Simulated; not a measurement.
# Al4Ga4SiP6: geometry relaxation (part 1 of 2)

- system: Al4Ga4SiP6 (defect cell, 15 atoms in the cell)
- method: DFT PBE, scalar-relativistic, plane waves, PAW, no spin polarisation

The structure derives from a Materials Project entry. It belongs to a series of runs on one base structure; here: Si after trading places with the vacancy, charge +0, atoms relaxed. Figures and captions count atoms from 1; the log counts them from 0 in places.

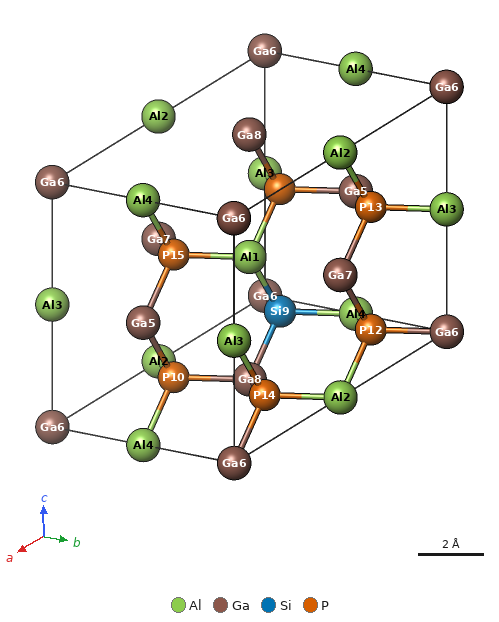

*The input geometry (ball-and-stick view of the cell of the calculation, seen at an oblique angle; atoms are numbered from 1 in the order of the input). An atom can appear more than once, as a periodic image.*

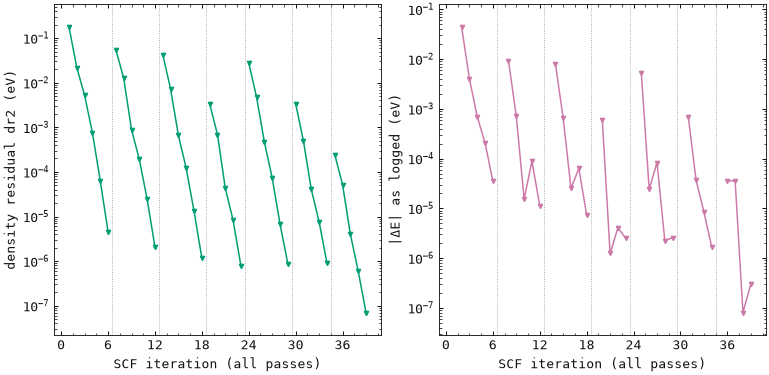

*Convergence of the self-consistent field: density residual dr2 and size of the energy change against the SCF iteration. The dotted lines part the SCF passes of the relaxation: geometry steps, rejected trials and re-solves on a re-selected basis.*

The 7 passes take 5 to 6 iterations each, 39 in all.

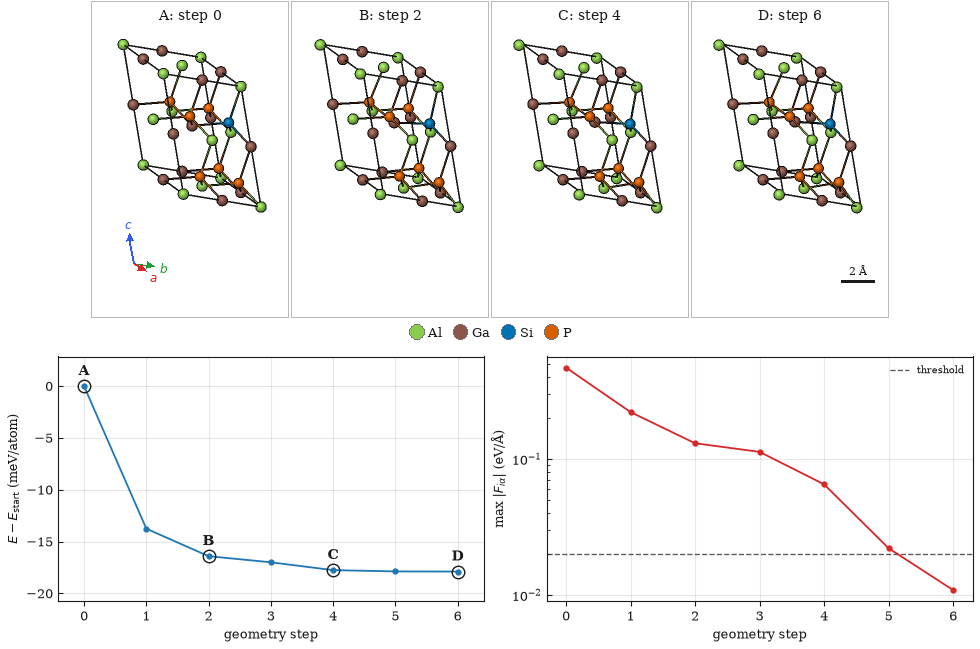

*Frames of the relaxation (ball-and-stick view of the cell of the calculation (origin shifted), seen slightly off an axis) above the curves, on which the letters mark them (the first geometry is step 0 here and step 1 in the log).*

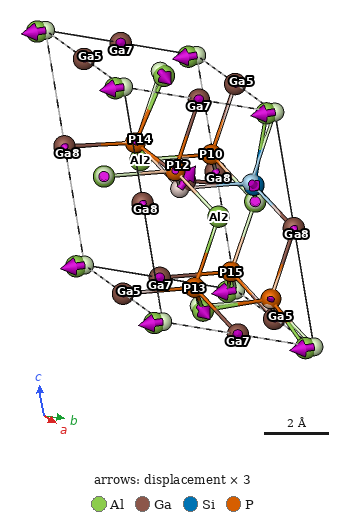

*Start (faint) and end (solid) with the displacements as pink arrows, magnified 3 times (ball-and-stick view of the cell of the calculation (origin shifted), seen slightly off an axis).*

The largest move is that of Ga6, 0.30 Å. By element the largest moves are Ga 0.30 Å, Al 0.27 Å, Si 0.16 Å, P 0.06 Å. The lattice vectors keep their values. Among the contacts that change: Ga8–Si9 2.388 → 2.331 Å, Al1–P15 2.381 → 2.325 Å, Ga6–P12 2.388 → 2.333 Å, Ga6–Si9 2.388 → 2.339 Å. Among the angles that change: Al1–Si9–Ga6 109.4° → 91.6°, Al1–P11–Al3 109.8° → 96.4°, Al3–P14–Ga6 109.4° → 96.1°. Over 6 geometry steps the energy falls by 17.9 meV per atom. Largest force component: 0.47 eV/Å at the start, 0.011 eV/Å at the end. (Atoms are counted from 1 in the order of the input.)

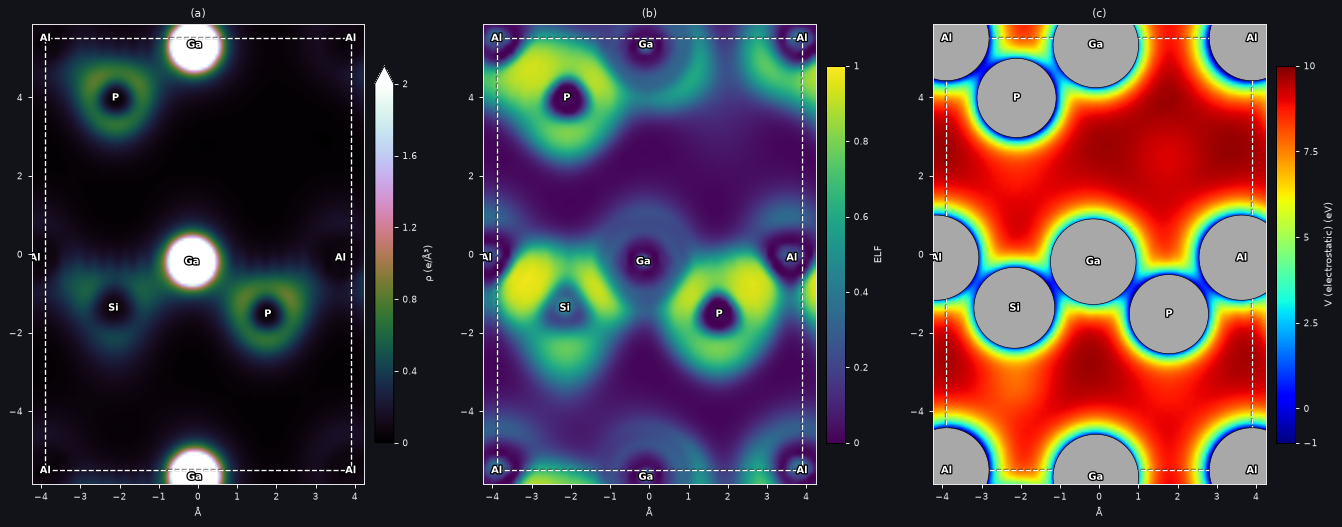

*(a) valence pseudo-density; (b) ELF; (c) electrostatic potential energy of an electron on the (011) plane of the calculation cell. Grey discs, where drawn, cover atomic cores.*

Atoms in the plane: Al, Ga, Si and P. Al–P (2.35 Å): ρ at the midpoint is about 0.53 e/Å³; the ELF peaks at about 0.95 between the atoms (a covalent bond). Ga–P (2.35 Å): the density is about 0.55 e/Å³ at the midpoint; the ELF is about 0.75 at the midpoint. Away from the nuclei the density in this plane falls to 0.02 e/Å³ at its lowest. Outside the cores the potential energy rises away from the atoms and is highest about 2.5 Å from the nearest atoms; outside the discs it spans about 11 eV, and its zero is arbitrary. The fields are those of the smooth PAW valence density.

These pictures come from the run below.

### Input file
```yaml
crystal:
  lattice:
    - [3.8960751457, 3.8960751457, 5.5019999399]
    - [3.8960751457, -3.8960751457, -5.5019999399]
    - [-3.8960751457, 3.8960751457, -5.5019999399]
  atoms:
    - { symbol: Al, position: [0.5, 0.5, 0.5] }
    - { symbol: Al, position: [0.5, 0.0, 0.0] }
    - { symbol: Al, position: [0.0, 0.0, 0.5] }
    - { symbol: Al, position: [0.0, 0.5, 0.0] }
    - { symbol: Ga, position: [0.0, 0.5, 0.5] }
    - { symbol: Ga, position: [0.0, 0.0, 0.0] }
    - { symbol: Ga, position: [0.5, 0.0, 0.5] }
    - { symbol: Ga, position: [0.5, 0.5, 0.0] }
    - { symbol: Si, position: [0.25, 0.3755782768, 0.1255782768] }
    - { symbol: P, position: [0.75, 0.3744217232, 0.1244217232] }
    - { symbol: P, position: [0.25, 0.3744217232, 0.6244217232] }
    - { symbol: P, position: [0.25, 0.8744217232, 0.1244217232] }
    - { symbol: P, position: [0.25, 0.8755782768, 0.6255782768] }
    - { symbol: P, position: [0.75, 0.8755782768, 0.1255782768] }
    - { symbol: P, position: [0.75, 0.3755782768, 0.6255782768] }
basis:
  ecutwfc: 420
  xc_grid: 2
kpoints:
  mp_grid: { grid: [3, 3, 3], shift: [0.0, 0.0, 0.0] }
hamiltonian:
  xc: pbe
scf:
  occupations: { method: gaussian, width: 0.02 }
output:
  forces: true
  stress: false
  eigenvalues: true
  write_density: true
  write_potential: true
  elf: true
  volumetric_format: npy
relax:
  adjacent_minimum: "off"
  f_tol: 0.02
  max_steps: 60
```

Launch command:
```bash
dft run input.yaml --threads 4 --pin off --max-ram 10240MiB --backend cpu --events-out ev --progress --plain --runs-dir out
```

### Output
```
Engine: dft, aarch64-unknown-linux-gnu
Pseudopotentials: kind: paw
Pseudopotential: Al, paw, valence charge 3, recommended cutoff 420 eV (normal), Al.paw
Pseudopotential: Ga, paw, valence charge 13, recommended cutoff 420 eV (normal), Ga.paw
Pseudopotential: Si, paw, valence charge 4, recommended cutoff 420 eV (normal), Si.paw
Pseudopotential: P, paw, valence charge 5, recommended cutoff 420 eV (normal), P.paw
Functional definition: PBE
  parameter kappa = 0.804
  parameter beta = 0.06672455060314922
  exchange = pbe_x(kappa = kappa, mu = beta*pi^2/3)
  correlation = pbe_c(beta = beta)
Crystal: 15 atoms, lattice volume = 334.068 Å³
Basis set: ecut = 420 eV, 6463 PW (Γ), exchange–correlation on 108×108×108 points (8 copies of the dense FFT grid, shifted against one another)
Bands: 64, of which v1, the nominal top of the filled ones, is band 49 counted from 1 (48 counted from 0)
Symmetry: 1 space group operations
Space group: P1 (ITA 1), of the structure as read, at distance tolerance 6.9e-5 Å
k-points: 14 of 27 (time reversal used)
Non-local potential: Al, projectors of the file, l = 0: 2, l = 1: 2, l = 2: 1
Non-local potential: Ga, projectors of the file, l = 0: 2, l = 1: 2, l = 2: 3, l = 3: 1
Non-local potential: Si, projectors of the file, l = 0: 2, l = 1: 2, l = 2: 2
Non-local potential: P, projectors of the file, l = 0: 2, l = 1: 2, l = 2: 2
PAW form: soft (Blöchl's): semilocal exchange-correlation on the pseudo side does not see the compensation charge
PAW one-centre angular grid: Al, 110 points (default); XC on 64 Gauss nodes
PAW one-centre angular grid: Ga, 590 points (default); XC on 64 Gauss nodes
PAW one-centre angular grid: Si, 110 points (default); XC on 64 Gauss nodes
PAW one-centre angular grid: P, 110 points (default); XC on 64 Gauss nodes
Initial density: superposition of atomic densities (neutral atoms: chi_scale 0, normalization atom), corrected by the library's trained network
Initial wavefunctions: pseudopotential atomic-orbital guess
Functional: x = pbe(κ = 0.804, μ = 0.2195149727645171), c = pbe(β = 0.06672455060314922)
SCF iter   1: F=—  HF=-22455.512544 eV  |F-HF|=—  |Δ(HF+E_count)|=         —  Δρ=3.04e-3  dr2=1.79e-1  ethr=1.77e-3  ⟨swp⟩=8.4  Hψ=4187  notcnv=0  defer=57
preconditioner: auto → Resta (q_TF=auto, 2.224 Å⁻¹)  ε∞=3.9  [insulator: Δε(μ)=0.153 eV  Ē_g=11.902 eV  σ=0.020 eV  W_gap=1.00  n_scr=58 (ndim 8)  ℏωp=20.1 eV  f_vac=0.000  D(μ)=0.00/eV (n_scr^D=0)  ε∞_Penn≈3.9]
SCF iter   2: F=—  HF=-22455.467955 eV  |F-HF|=—  |Δ(HF+E_count)|=   4.46e-2  Δρ=1.45e-3  dr2=2.18e-2  ethr=1.83e-4  ⟨swp⟩=3.0  Hψ=1351  notcnv=0  defer=126
SCF iter   3: F=—  HF=-22455.463935 eV  |F-HF|=—  |Δ(HF+E_count)|=   4.02e-3  Δρ=7.30e-4  dr2=5.19e-3  ethr=2.22e-5  ⟨swp⟩=2.6  Hψ=1489  notcnv=0  defer=126
SCF iter   4: F=—  HF=-22455.463233 eV  |F-HF|=—  |Δ(HF+E_count)|=   7.02e-4  Δρ=3.52e-4  dr2=7.59e-4  ethr=5.30e-6  ⟨swp⟩=2.0  Hψ=1465  notcnv=0  defer=126
SCF iter   5: F=—  HF=-22455.463026 eV  |F-HF|=—  |Δ(HF+E_count)|=   2.07e-4  Δρ=1.24e-4  dr2=6.31e-5  ethr=7.74e-7  ⟨swp⟩=2.0  Hψ=1422  notcnv=0  defer=126
SCF iter   6: F=-22455.463063 eV  HF=-22455.463061 eV  |F-HF|=1.62e-6  |Δ(HF+E_count)|=   3.50e-5  Δρ=3.12e-5  dr2=4.56e-6  ethr=1.02e-8  ⟨swp⟩=22.0  Hψ=9684  notcnv=0
SCF 1 converged in 6 iterations: F = -22455.463063 eV  dr2 = 4.56e-6
  greatest PAW one-centre occupation: 0.995 electrons in one spin orbital (limit 2), on the Ga atom at site 6 (counted from 0), in its partial waves of l = 2
relax step   1: F+E_penalty+E_count = -22455.46306267 eV  Δ(F+E_penalty+E_count) = +0.000e0 eV  max|allowed force component| = 4.700e-1 eV/Å  Δτ_max = 0.0000 Å  (6 SCF iters, dr2 threshold 1.00e-5 eV, accepted)
Initial density: handed on by an earlier stage of this run
Initial wavefunctions: those handed on with the density
iter 1 solved again at ethr=5.50e-5 eV; its pass at ethr=3.10e-3 eV (dr2=5.39e-2 eV) is discarded
SCF iter   1: F=—  HF=-22455.679364 eV  |F-HF|=—  |Δ(HF+E_count)|=         —  Δρ=5.04e-3  dr2=5.51e-2  ethr=5.50e-5  ⟨swp⟩=2.4  Hψ=3367  notcnv=0  defer=129
preconditioner: auto → Resta (q_TF=auto, 2.224 Å⁻¹)  ε∞=3.8  [insulator: Δε(μ)=0.401 eV  Ē_g=11.940 eV  σ=0.020 eV  W_gap=1.00  n_scr=58 (ndim 8)  ℏωp=20.1 eV  f_vac=0.000  D(μ)=0.00/eV (n_scr^D=0)  ε∞_Penn≈3.8]
SCF iter   2: F=—  HF=-22455.670105 eV  |F-HF|=—  |Δ(HF+E_count)|=   9.26e-3  Δρ=2.53e-3  dr2=1.26e-2  ethr=5.50e-5  ⟨swp⟩=2.2  Hψ=1120  notcnv=0  defer=129
SCF iter   3: F=—  HF=-22455.669391 eV  |F-HF|=—  |Δ(HF+E_count)|=   7.14e-4  Δρ=4.77e-4  dr2=8.91e-4  ethr=1.28e-5  ⟨swp⟩=2.1  Hψ=1535  notcnv=0  defer=129
SCF iter   4: F=—  HF=-22455.669406 eV  |F-HF|=—  |Δ(HF+E_count)|=   1.54e-5  Δρ=2.46e-4  dr2=1.91e-4  ethr=9.09e-7  ⟨swp⟩=2.0  Hψ=1530  notcnv=0  defer=129
SCF iter   5: F=—  HF=-22455.669317 eV  |F-HF|=—  |Δ(HF+E_count)|=   8.89e-5  Δρ=8.04e-5  dr2=2.45e-5  ethr=1.95e-7  ⟨swp⟩=2.0  Hψ=1479  notcnv=0  defer=129
SCF iter   6: F=-22455.669329 eV  HF=-22455.669328 eV  |F-HF|=7.74e-7  |Δ(HF+E_count)|=   1.14e-5  Δρ=1.85e-5  dr2=2.08e-6  ethr=1.41e-8  ⟨swp⟩=21.2  Hψ=9563  notcnv=0
SCF 2 converged in 6 iterations: F = -22455.669329 eV  dr2 = 2.08e-6
relax step   2: F+E_penalty+E_count = -22455.66932923 eV  Δ(F+E_penalty+E_count) = -2.063e-1 eV  max|allowed force component| = 2.215e-1 eV/Å  Δτ_max = 0.1296 Å  (6 SCF iters, dr2 threshold 1.38e-5 eV, accepted)
SCF iter   1: F=—  HF=-22455.717954 eV  |F-HF|=—  |Δ(HF+E_count)|=         —  Δρ=3.42e-3  dr2=4.29e-2  ethr=3.02e-4  ⟨swp⟩=4.9  Hψ=2203  notcnv=0  defer=125
preconditioner: auto → Resta (q_TF=auto, 2.224 Å⁻¹)  ε∞=3.8  [insulator: Δε(μ)=0.704 eV  Ē_g=11.968 eV  σ=0.020 eV  W_gap=1.00  n_scr=58 (ndim 8)  ℏωp=20.1 eV  f_vac=0.000  D(μ)=0.00/eV (n_scr^D=0)  ε∞_Penn≈3.8]
SCF iter   2: F=—  HF=-22455.709790 eV  |F-HF|=—  |Δ(HF+E_count)|=   8.16e-3  Δρ=1.71e-3  dr2=7.24e-3  ethr=4.37e-5  ⟨swp⟩=3.0  Hψ=1385  notcnv=0  defer=125
SCF iter   3: F=—  HF=-22455.709145 eV  |F-HF|=—  |Δ(HF+E_count)|=   6.44e-4  Δρ=4.31e-4  dr2=6.60e-4  ethr=7.39e-6  ⟨swp⟩=2.1  Hψ=1484  notcnv=0  defer=125
SCF iter   4: F=—  HF=-22455.709170 eV  |F-HF|=—  |Δ(HF+E_count)|=   2.51e-5  Δρ=1.92e-4  dr2=1.20e-4  ethr=6.74e-7  ⟨swp⟩=2.0  Hψ=1467  notcnv=0  defer=125
SCF iter   5: F=—  HF=-22455.709107 eV  |F-HF|=—  |Δ(HF+E_count)|=   6.33e-5  Δρ=6.24e-5  dr2=1.32e-5  ethr=1.23e-7  ⟨swp⟩=2.0  Hψ=1453  notcnv=0  defer=125
SCF iter   6: F=-22455.709115 eV  HF=-22455.709114 eV  |F-HF|=5.15e-7  |Δ(HF+E_count)|=   7.48e-6  Δρ=1.42e-5  dr2=1.17e-6  ethr=3.13e-9  ⟨swp⟩=20.8  Hψ=9253  notcnv=0
SCF 3 converged in 6 iterations: F = -22455.709115 eV  dr2 = 1.17e-6
relax step   3: F+E_penalty+E_count = -22455.70911486 eV  Δ(F+E_penalty+E_count) = -3.979e-2 eV  max|allowed force component| = 1.307e-1 eV/Å  Δτ_max = 0.1026 Å  (6 SCF iters, dr2 threshold 3.07e-6 eV, accepted)
SCF iter   1: F=—  HF=-22455.718567 eV  |F-HF|=—  |Δ(HF+E_count)|=         —  Δρ=1.29e-3  dr2=3.34e-3  ethr=4.96e-5  ⟨swp⟩=4.0  Hψ=1825  notcnv=0  defer=122
preconditioner: auto → Resta (q_TF=auto, 2.224 Å⁻¹)  ε∞=3.8  [insulator: Δε(μ)=0.684 eV  Ē_g=11.970 eV  σ=0.020 eV  W_gap=1.00  n_scr=58 (ndim 8)  ℏωp=20.1 eV  f_vac=0.000  D(μ)=0.00/eV (n_scr^D=0)  ε∞_Penn≈3.8]
SCF iter   2: F=—  HF=-22455.717963 eV  |F-HF|=—  |Δ(HF+E_count)|=   6.04e-4  Δρ=6.43e-4  dr2=6.88e-4  ethr=3.41e-6  ⟨swp⟩=2.0  Hψ=1663  notcnv=0  defer=122
SCF iter   3: F=—  HF=-22455.717962 eV  |F-HF|=—  |Δ(HF+E_count)|=   1.24e-6  Δρ=1.21e-4  dr2=4.33e-5  ethr=7.02e-7  ⟨swp⟩=2.1  Hψ=1381  notcnv=0  defer=122
SCF iter   4: F=—  HF=-22455.717958 eV  |F-HF|=—  |Δ(HF+E_count)|=   4.05e-6  Δρ=5.33e-5  dr2=8.22e-6  ethr=4.42e-8  ⟨swp⟩=2.0  Hψ=1458  notcnv=0  defer=122
SCF iter   5: F=-22455.717955 eV  HF=-22455.717955 eV  |F-HF|=2.92e-7  |Δ(HF+E_count)|=   2.51e-6  Δρ=1.37e-5  dr2=7.77e-7  ethr=3.88e-9  ⟨swp⟩=19.7  Hψ=9181  notcnv=0
SCF 4 converged in 5 iterations: F = -22455.717955 eV  dr2 = 7.77e-7
relax step   4: F+E_penalty+E_count = -22455.71795531 eV  Δ(F+E_penalty+E_count) = -8.840e-3 eV  max|allowed force component| = 1.130e-1 eV/Å  Δτ_max = 0.0376 Å  (5 SCF iters, dr2 threshold 3.80e-6 eV, accepted)
SCF iter   1: F=—  HF=-22455.734581 eV  |F-HF|=—  |Δ(HF+E_count)|=         —  Δρ=3.59e-3  dr2=2.77e-2  ethr=2.41e-4  ⟨swp⟩=5.1  Hψ=2353  notcnv=0  defer=117
preconditioner: auto → Resta (q_TF=auto, 2.224 Å⁻¹)  ε∞=3.8  [insulator: Δε(μ)=0.619 eV  Ē_g=11.969 eV  σ=0.020 eV  W_gap=1.00  n_scr=58 (ndim 8)  ℏωp=20.1 eV  f_vac=0.000  D(μ)=0.00/eV (n_scr^D=0)  ε∞_Penn≈3.8]
SCF iter   2: F=—  HF=-22455.729359 eV  |F-HF|=—  |Δ(HF+E_count)|=   5.22e-3  Δρ=1.74e-3  dr2=4.77e-3  ethr=2.83e-5  ⟨swp⟩=2.6  Hψ=1748  notcnv=0  defer=122
SCF iter   3: F=—  HF=-22455.729383 eV  |F-HF|=—  |Δ(HF+E_count)|=   2.40e-5  Δρ=4.13e-4  dr2=4.69e-4  ethr=4.87e-6  ⟨swp⟩=2.0  Hψ=1468  notcnv=0  defer=122
SCF iter   4: F=—  HF=-22455.729300 eV  |F-HF|=—  |Δ(HF+E_count)|=   8.34e-5  Δρ=1.54e-4  dr2=7.35e-5  ethr=4.78e-7  ⟨swp⟩=2.0  Hψ=1378  notcnv=0  defer=122
SCF iter   5: F=—  HF=-22455.729297 eV  |F-HF|=—  |Δ(HF+E_count)|=   2.25e-6  Δρ=4.13e-5  dr2=6.79e-6  ethr=7.50e-8  ⟨swp⟩=2.0  Hψ=1388  notcnv=0  defer=122
SCF iter   6: F=-22455.729301 eV  HF=-22455.729300 eV  |F-HF|=5.36e-7  |Δ(HF+E_count)|=   2.57e-6  Δρ=1.23e-5  dr2=8.76e-7  ethr=4.54e-9  ⟨swp⟩=20.1  Hψ=8904  notcnv=0
SCF 5 converged in 6 iterations: F = -22455.729301 eV  dr2 = 8.76e-7
relax step   5: F+E_penalty+E_count = -22455.72930050 eV  Δ(F+E_penalty+E_count) = -1.135e-2 eV  max|allowed force component| = 6.522e-2 eV/Å  Δτ_max = 0.1131 Å  (6 SCF iters, dr2 threshold 4.45e-6 eV, accepted)
SCF iter   1: F=—  HF=-22455.731888 eV  |F-HF|=—  |Δ(HF+E_count)|=         —  Δρ=1.22e-3  dr2=3.39e-3  ethr=2.78e-5  ⟨swp⟩=4.0  Hψ=2105  notcnv=0  defer=127
preconditioner: auto → Resta (q_TF=auto, 2.224 Å⁻¹)  ε∞=3.8  [insulator: Δε(μ)=0.607 eV  Ē_g=11.954 eV  σ=0.020 eV  W_gap=1.00  n_scr=58 (ndim 8)  ℏωp=20.1 eV  f_vac=0.000  D(μ)=0.00/eV (n_scr^D=0)  ε∞_Penn≈3.8]
SCF iter   2: F=—  HF=-22455.731188 eV  |F-HF|=—  |Δ(HF+E_count)|=   7.00e-4  Δρ=5.72e-4  dr2=4.90e-4  ethr=3.46e-6  ⟨swp⟩=2.0  Hψ=1652  notcnv=0  defer=127
SCF iter   3: F=—  HF=-22455.731151 eV  |F-HF|=—  |Δ(HF+E_count)|=   3.69e-5  Δρ=1.29e-4  dr2=4.07e-5  ethr=5.00e-7  ⟨swp⟩=2.1  Hψ=1388  notcnv=0  defer=127
SCF iter   4: F=—  HF=-22455.731159 eV  |F-HF|=—  |Δ(HF+E_count)|=   8.53e-6  Δρ=4.91e-5  dr2=7.62e-6  ethr=4.16e-8  ⟨swp⟩=2.0  Hψ=1385  notcnv=0  defer=127
SCF iter   5: F=-22455.731158 eV  HF=-22455.731158 eV  |F-HF|=4.42e-8  |Δ(HF+E_count)|=   1.67e-6  Δρ=1.65e-5  dr2=9.21e-7  ethr=1.45e-9  ⟨swp⟩=19.6  Hψ=8525  notcnv=0
SCF 6 converged in 5 iterations: F = -22455.731158 eV  dr2 = 9.21e-7
```

A run of the PBE relaxation behind this (15 atoms in its input) took 47 s of wall time on 4 threads of Intel Xeon Platinum 8488C (Sapphire Rapids), with a peak memory of 1 GiB. The host was shared with other jobs. The program was a development build.
